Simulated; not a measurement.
## O: single-point calculation

The run: single-point calculation of O (R-3m, 2 atoms in the cell). Method and program: DFT PBEsol, scalar-relativistic, plane waves, PAW, spin-polarised.

The structure derives from an entry of the Crystallography Open Database. It belongs to a series of runs on one base structure; here: strain +0.050 along x and y, +0.025 along z, atoms carried along. Figures and captions count atoms from 1; the log counts them from 0 in places.

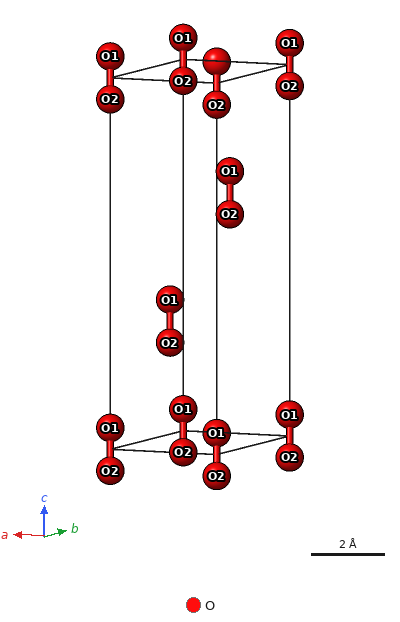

*The structure as given in the input (ball-and-stick view of the cell 3 times as large as that of the calculation, set on its symmetry axes, seen at an oblique angle; atoms are numbered from 1 in the order of the input). An atom can appear more than once, as a periodic image.*

Near neighbours in the periodic cell (some may lie outside the picture): O has 1 O at 1.21 Å.

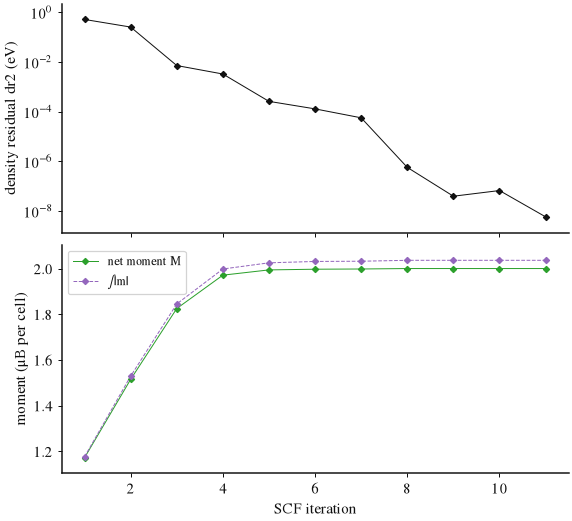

*Convergence of the self-consistent field: density residual dr2 and magnetic moment against the SCF iteration.*

The residual falls almost steadily, with no more than small rises. The net moment goes from 1.2 to 2.0 μB per cell.

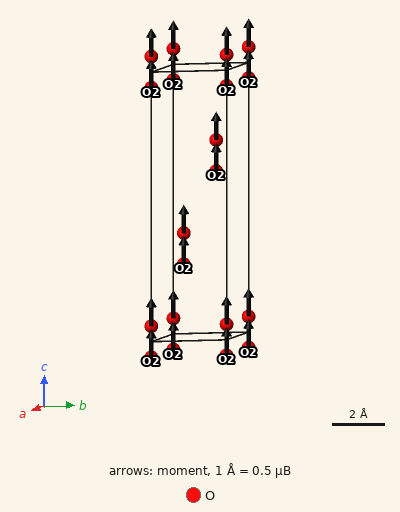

*Magnetic moments of the sites as black arrows (ball-and-stick view of the cell 3 times as large as that of the calculation, set on its symmetry axes, seen slightly off an axis; atoms are numbered from 1 in the order of the input); small moments hardly show. The run is collinear, so the axis drawn is arbitrary.*

Site moments: O1, O2 (0.55 μB). They are counted near the atoms and needn't add up to the moment of the cell.

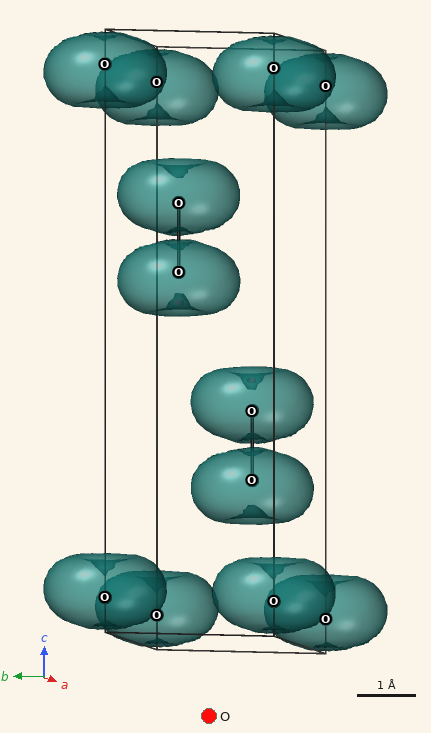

*Isosurfaces of the spin density at +0.04 (teal) and −0.04 e/Å³ (pink), seen at an oblique angle. Sticks mark near contacts. The outline is the cell set on symmetry axes.*

The cell of the calculation (2 atoms) carries 2.0 μB net. Core electrons are frozen (PAW), so the fields are smoothed inside the atomic spheres.

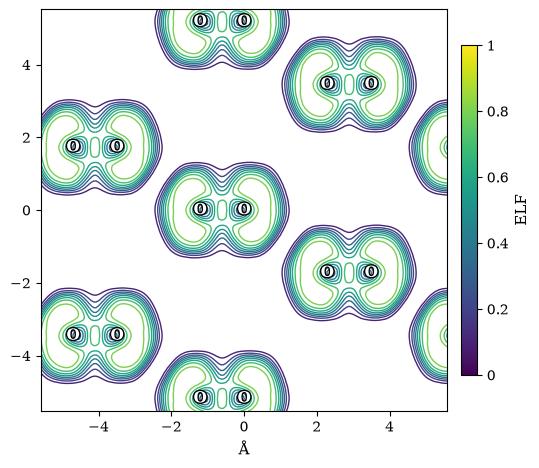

*ELF on the (110) plane of the conventional cell.*

The section cuts through O sites. O–O (1.21 Å): the ELF peaks at about 0.75 between the atoms (inside overlapping PAW spheres, so only a guide), which marks a shared electron pair.

The input that produced these results follows, with the program's output.

**Input**
```yaml
crystal:
  lattice:
    - [1.4945164732, 0.8628594881, 3.4935075]
    - [-1.4945164732, 0.8628594881, 3.4935075]
    - [0.0, -1.7257189762, 3.4935075]
  atoms:
    - { symbol: O, position: [0.0577, 0.0577, 0.0577], spin: 0.58 }
    - { symbol: O, position: [0.9423, 0.9423, 0.9423], spin: 0.58 }
basis:
  ecutwfc: 420
kpoints:
  mp_grid: { grid: [18, 18, 18] }
hamiltonian:
  xc: pbesol
scf:
  occupations: { method: gaussian, width: 0.15 }
output:
  forces: true
  stress: true
  eigenvalues: true
  populations: true
  write_density: true
  write_potential: true
  elf: true
  volumetric_format: npy
magnetization:
  spin_polarized: true
```

Launch command:
```bash
dft run input.yaml --threads 1 --pin off --max-ram 2560MiB --backend cpu --events-out ev --progress --plain --runs-dir out
```

**The program's output**
```
Engine: dft, x86_64-unknown-linux-gnu
Pseudopotentials: kind: paw
Pseudopotential: O, paw, valence charge 6, recommended cutoff 420 eV (normal), O.paw
Functional definition: PBEsol
  exchange = pbesol_x
  correlation = pbesol_c
Crystal: 2 atoms, lattice volume = 27.030 Å³
Basis set: ecut = 420 eV, 509 PW (Γ), exchange–correlation on 54×54×54 points (8 copies of the dense FFT grid, shifted against one another)
Bands: 11, of which v1, the nominal top of the filled ones, is band 6 counted from 1 (5 counted from 0)
Symmetry: 12 space group operations
Space group: R-3m (ITA 166), of the structure as read, at distance tolerance 3.0e-5 Å
Magnetic group: BNS 166.97 (UNI 1327), of the structure as read, at distance tolerance 3.0e-5 Å
k-points: 580 of 5832
Non-local potential: O, projectors of the file, l = 0: 2, l = 1: 2, l = 2: 1
PAW form: soft (Blöchl's): semilocal exchange-correlation on the pseudo side does not see the compensation charge
PAW frozen core: O, regenerated for the run's functional, and the local potential with it (the file was generated under x = pbe(κ = 0.804, μ = 0.2195149727645171), c = pbe(β = 0.06672455060314922))
PAW one-centre angular grid: O, 110 points (default); XC on 64 Gauss nodes
Initial density: superposition of atomic densities (chi_scale 0.1, normalization cell)
Starting moments: Σ|m| = 1.16 μB on 2 of 2 sites
Initial wavefunctions: pseudopotential atomic-orbital guess
Functional: x = pbesol(κ = 0.804, μ = 0.12345679012345678), c = pbesol(β = 0.046)
SCF iter   1: F=—  HF=-1116.303047 eV  |F-HF|=—  |Δ(HF+E_count)|=         —  Δρ=5.48e-2 (↑5.48e-2 ↓3.14e-2)  dr2=5.16e-1  dr2_m=1.84e-1  M=1.172 μB ∫|m|=1.176 μB  β_m=1.00  ethr=3.10e-3  ⟨swp⟩=4.0  Hψ=67827  notcnv=0
preconditioner: auto → none  [metal: Δε(μ)=0.000 eV  Ē_g=17.326 eV  σ=0.150 eV  W_gap=0.00  n_scr=2 (ndim 8)  ℏωp=22.6 eV  f_vac=0.042  D(μ)=2.98/eV (n_scr^D=34)  sad-step TF]
SCF iter   2: F=—  HF=-1116.302898 eV  |F-HF|=—  |Δ(HF+E_count)|=   1.49e-4  Δρ=3.89e-2 (↑3.89e-2 ↓2.46e-2)  dr2=2.55e-1  dr2_m=1.15e-1  M=1.515 μB ∫|m|=1.529 μB  β_m=1.00  ethr=3.10e-3  ⟨swp⟩=2.4  Hψ=28296  notcnv=0  defer=400
SCF iter   3: F=—  HF=-1116.269130 eV  |F-HF|=—  |Δ(HF+E_count)|=   3.38e-2  Δρ=1.79e-2 (↑1.79e-2 ↓1.76e-2)  dr2=7.21e-3  dr2_m=7.41e-2  M=1.825 μB ∫|m|=1.845 μB  β_m=1.00  ethr=2.13e-3  ⟨swp⟩=2.1  Hψ=23516  notcnv=0  defer=400
SCF iter   4: F=—  HF=-1116.325685 eV  |F-HF|=—  |Δ(HF+E_count)|=   5.66e-2  Δρ=1.02e-2 (↑1.02e-2 ↓8.08e-3)  dr2=3.29e-3  dr2_m=1.95e-2  M=1.971 μB ∫|m|=1.998 μB  β_m=1.00  ethr=6.01e-5  ⟨swp⟩=2.3  Hψ=26360  notcnv=0  defer=398
SCF iter   5: F=—  HF=-1116.369463 eV  |F-HF|=—  |Δ(HF+E_count)|=   4.38e-2  Δρ=2.44e-3 (↑2.44e-3 ↓1.69e-3)  dr2=2.61e-4  dr2_m=1.04e-3  M=1.994 μB ∫|m|=2.025 μB  β_m=1.00  ethr=2.74e-5  ⟨swp⟩=2.2  Hψ=20315  notcnv=0  defer=398
SCF iter   6: F=—  HF=-1116.402949 eV  |F-HF|=—  |Δ(HF+E_count)|=   3.35e-2  Δρ=9.31e-4 (↑9.31e-4 ↓3.71e-4)  dr2=1.30e-4  dr2_m=9.22e-5  M=1.997 μB ∫|m|=2.031 μB  β_m=0.30  ethr=2.18e-6  ⟨swp⟩=2.0  Hψ=19626  notcnv=0  defer=398
Mixer restart at iter 6: flushing history
spin-set hold released at iteration 6 (site moments contracting): the magnetisation degrees of freedom join the quasi-Newton model from the next iteration; the mixer history was flushed
SCF iter   7: F=—  HF=-1116.422964 eV  |F-HF|=—  |Δ(HF+E_count)|=   2.00e-2  Δρ=8.45e-4 (↑8.45e-4 ↓4.76e-4)  dr2=5.68e-5  dr2_m=1.01e-4  M=1.998 μB ∫|m|=2.032 μB  β_m=0.65  ethr=1.09e-6  ⟨swp⟩=2.0  Hψ=19498  notcnv=0  defer=398
SCF iter   8: F=—  HF=-1116.443504 eV  |F-HF|=—  |Δ(HF+E_count)|=   2.05e-2  Δρ=2.95e-4 (↑2.73e-4 ↓2.95e-4)  dr2=5.75e-7  dr2_m=1.98e-5  M=2.000 μB ∫|m|=2.036 μB  β_m=0.82  ethr=4.74e-7  ⟨swp⟩=3.2  Hψ=25242  notcnv=0  defer=398
SCF iter   9: F=—  HF=-1116.443492 eV  |F-HF|=—  |Δ(HF+E_count)|=   1.26e-5  Δρ=8.08e-5 (↑8.08e-5 ↓6.45e-5)  dr2=3.98e-8  dr2_m=1.30e-6  M=2.000 μB ∫|m|=2.036 μB  β_m=0.91  ethr=4.79e-9  ⟨swp⟩=2.0  Hψ=19514  notcnv=0  defer=401
iter 10 met the thresholds in force, and the SCF goes on: an eigenvalue changes by 0.82 meV, over its tolerance of 0.50 meV (output.eigenvalues, Limitations)
SCF iter  10: F=-1116.443492 eV  HF=-1116.443492 eV  |F-HF|=5.51e-8  |Δ(HF+E_count)|=   7.60e-7  Δρ=1.08e-5 (↑9.46e-6 ↓1.08e-5)  dr2=6.73e-8  dr2_m=6.38e-10  M=2.000 μB ∫|m|=2.036 μB  β_m=0.83  ethr=3.31e-10  ⟨swp⟩=9.2  Hψ=78461  notcnv=0
SCF iter  11: F=-1116.443492 eV  HF=-1116.443492 eV  |F-HF|=4.55e-9  |Δ(HF+E_count)|=   2.56e-8  Δρ=4.63e-6 (↑4.63e-6 ↓1.23e-6)  dr2=5.88e-9  dr2_m=8.64e-10  M=2.000 μB ∫|m|=2.036 μB  ethr=3.31e-10  ⟨swp⟩=4.2  Hψ=58039  notcnv=0
SCF 1 converged in 11 iterations: F = -1116.443492 eV  dr2 = 5.88e-9
  greatest PAW one-centre occupation: 0.886 electrons in one spin orbital (limit 2), on the O atom at site 1 (counted from 0), in its partial waves of l = 0
SCF converged after 11 iterations
an eigenvalue changed by more than its tolerance at an iteration that met the thresholds in force, so the SCF went on 1 time: the last check found none over its tolerance
Magnetization: 1.9996 μB (6.9998 up, 5.0002 down)
Absolute magnetization: 2.0364 μB (∫|ρ↑−ρ↓|, with the PAW one-centre terms)
Spin contamination: 0.0039 ħ² per cell (⟨S²⟩ above its minimum at these occupations)
Per-site moments (μB) at R_I (Å): [(0.5523927820262288, 0.49889907230625014), (0.5523927820262287, 0.49889907230625014)]
Free energy (F): -1116.443492 eV
Harris-Foulkes:  -1116.443492 eV  (|F-HF|=4.55e-9)
Internal energy: -1116.443356 eV  (E = F + TS)
E sigma→0 (E₀):  -1116.443424 eV
Entropy (-TS):   -0.000136 eV (-0.068 meV/atom)
Fermi energy:    1.284724 eV
--- Per-component energies (eV) ---
  E_band       = -108.616580
  E_kinetic    = 341.834331
  E_local      = -896.751413  (includes V_loc(G=0)·N_el)
  E_nonlocal   = 98.710525
  E_hartree    = 299.417608
  E_xc         = -141.295163
  E_vxc        = -180.900513  (∫ρ·V_xc dr)
  E_paw        = -303.672241  (= ΣΔE_a)
  E_vpaw       = -70.347045  (= ΣTr[D̂ρ^β])
  E_aug_tail   = 0.004781  (compensation charges beyond the density's cutoff)
  E_ewald      = -514.762361
  E_core_change = 0.070576  (= ΣΔE_core)
  E_smearing   = -0.000136  (= −TS)
  E_closure    = -0.000000  (closes the sum)
  Σ components = -1116.443492   (vs F -1116.443492, Δ=0.00e0)
--- Forces (eV/Å), atoms counted from 1 ---
  atom   1  O      0.00000000     0.00000000    -0.00856985
  atom   2  O     -0.00000000    -0.00000000     0.00856985
  max |Σ_I F_I| component: 0.00e0 eV/Å
--- Stress (GPa, compression-positive) ---
        4.311411       0.000000       0.000000
        0.000000       4.311411       0.000000
        0.000000       0.000000       3.248587
  P = ⅓ Tr σ = 3.9571 GPa (39.571 kbar)
--- Band table (eV; the first three rows and the last of 1160) ---
  k-point 0 ↑: bands = ["-26.0062", "-13.1771", "-7.6173", "-5.6661", "-5.6661", "0.8210", "0.8210", "8.6152", "11.8260", "15.6929", "18.4755"]
  k-point 1 ↑: bands = ["-25.9986", "-13.1753", "-7.6038", "-5.7070", "-5.6751", "0.7896", "0.8093", "8.6997", "11.8224", "15.6843", "18.5775"]
  k-point 2 ↑: bands = ["-25.9767", "-13.1700", "-7.5657", "-5.8207", "-5.7007", "0.7008", "0.7753", "8.9419", "11.8078", "15.6831", "18.7496"]
  k-point 579 ↓: bands = ["-24.7085", "-12.3996", "-4.8109", "-3.8001", "-3.8001", "3.4464", "3.4464", "9.3371", "9.5828", "14.7524", "20.9654"]
--- Löwdin populations: 2 sites ---
  site symbol       q [e]    m [muB]
     0      O      5.9506     0.9961
     1      O      5.9506     0.9961
  spilling = 0.008235 (of n_electrons = 12.000000)
```

**File populations.tsv**
```
# site	symbol	l	j	q_up	q_dn
# orbitals = lowdin
# n_electrons = 12.000000
# spilling = 0.008235
0	O	0_2S	-	0.901586	0.890809
0	O	1_2P	-	2.571784	1.586412
1	O	0_2S	-	0.901586	0.890809
1	O	1_2P	-	2.571784	1.586412
```

**Summary**

| quantity | value |
| --- | --- |
| outcome | converged |
| space group (tolerance 0.01 Å) | R-3m (166) |
| electrons treated | 12 |
| free energy | −1116.4435 eV |
| Fermi energy | 1.285 eV |
| gap on the k-point mesh | 0.45 eV |
| net moment of the cell | 2.00 μB |
| integrated absolute moment | 2.04 μB |
| pressure | 3.96 GPa |
| largest force (length of the vector) | 0.009 eV/Å |
| hardware | 1 thread of Oxide Virtual Turin-like (Zen 5), 32 GiB of memory available, shared host |
| wall time | 26 s |
| peak memory | 0.57 GiB |
